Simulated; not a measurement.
# La2O3 (P-3m1): optical mode 3 Eu against strain, fitted and tested on a withheld row

System: La2O3 (P-3m1), 3 O and 2 La in the cell. From the study “La2O3 (P-3m1) under biaxial strain in the (0001) plane, that of a and b”.

Method: DFT LDA, scalar-relativistic, plane waves, PAW; PAW set soft_1. Settings shared by all rows: cutoff 420 eV, 9×9×4 k-mesh. These are harmonic frequencies at zero temperature: anharmonic shifts, linewidths and thermal expansion are left out. Spin-orbit coupling is left out, which can matter for the heavy elements here. The PAW files were made for PBE; the program adapts parts of them to the functional of the run, but their partial waves stay those of PBE, an approximation that was not tested in this session. Only the zone centre was solved, so an instability at another wavevector cannot show here.

Without the LO-TO term; optical modes are counted from below at rest and tracked from member to member by their patterns, and modes that stay within 0.3 cm⁻¹ of each other stand once; labels, where given, are those at rest; the edges not held and the atoms are relaxed in each cell.

The table, with one value held back:

```
strain (%)  optical mode 3 Eu (cm⁻¹)
        -4                    217.24
        -3                    215.15
        -2                    212.30
        -1                         ?
         0                    203.79
         1                    198.10
         2                    191.32
         3                    183.26
         4                    173.70
```

**Question.** What optical mode 3 Eu should the row at strain = -1 % hold? Fit a suitable law to the other rows.

**Law.** A mode that keeps its pattern shifts smoothly with strain, linearly at first; a cubic holds the slope and its change. In symbols, ω = c0 + c1 x + c2 x² + c3 x³, x in %, with optical mode 3 Eu in cm⁻¹.

**Fit.** Least squares on 8 rows gives c0 = 203.855, c1 = -5.1738, c2 = -0.52183 and c3 = -0.01665.

| strain (%) | computed | fit | computed − fit |
| --- | --- | --- | --- |
| -4 | 217.24 | 217.267 | -0.027 |
| -3 | 215.15 | 215.129 | 0.021 |
| -2 | 212.30 | 212.248 | 0.052 |
| 0 | 203.79 | 203.855 | -0.065 |
| 1 | 198.10 | 198.143 | -0.043 |
| 2 | 191.32 | 191.287 | 0.033 |
| 3 | 183.26 | 183.188 | 0.072 |
| 4 | 173.70 | 173.745 | -0.045 |

At zero strain the mode shifts by -5.17 cm⁻¹, or -2.54 %, for each percent of strain.

**Prediction.** At strain = -1 % the law predicts 208.524 cm⁻¹. The computed value is 208.46 cm⁻¹, 0.064 below the prediction (under 0.1 % of it). The row lies between fitted rows, so this is an interpolation. The miss is 1.3 times the rms residual of the fit, 0.048.

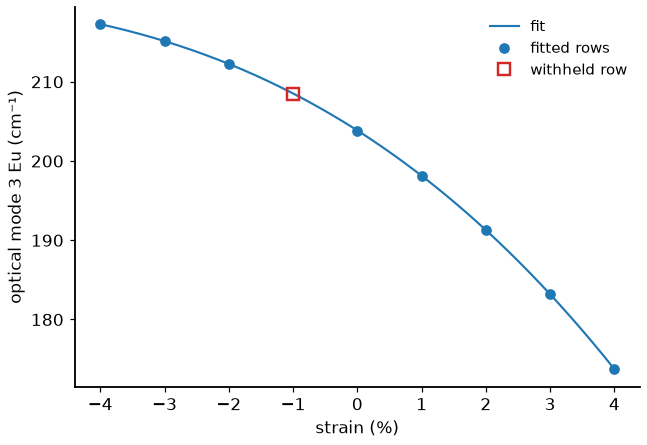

The rows, the fitted law and the withheld row.

Wall times in the study that this comes from, which may hold more runs than are used here (LDA, La2O3, 5 atoms, k-mesh 9×9×4, cutoff 420 eV), all on 8 threads of Arm Neoverse N1, shared host:

| run | runs | wall time |
| --- | --- | --- |
| cell relaxation | 10 | 6.9 to 19 s each |
| DFPT phonons | 9 | 65 s to 1.7 min each |

[Logs are printed without paths, hosts, clocks, repeated set-up lines and the standing remarks that a program may print on its own settings, such as how far it seeks lower states.]

[Hosts, paths, dates, database ids (printed as entryN), source tags and the programs' standing remarks are cut or masked in the printed files.]
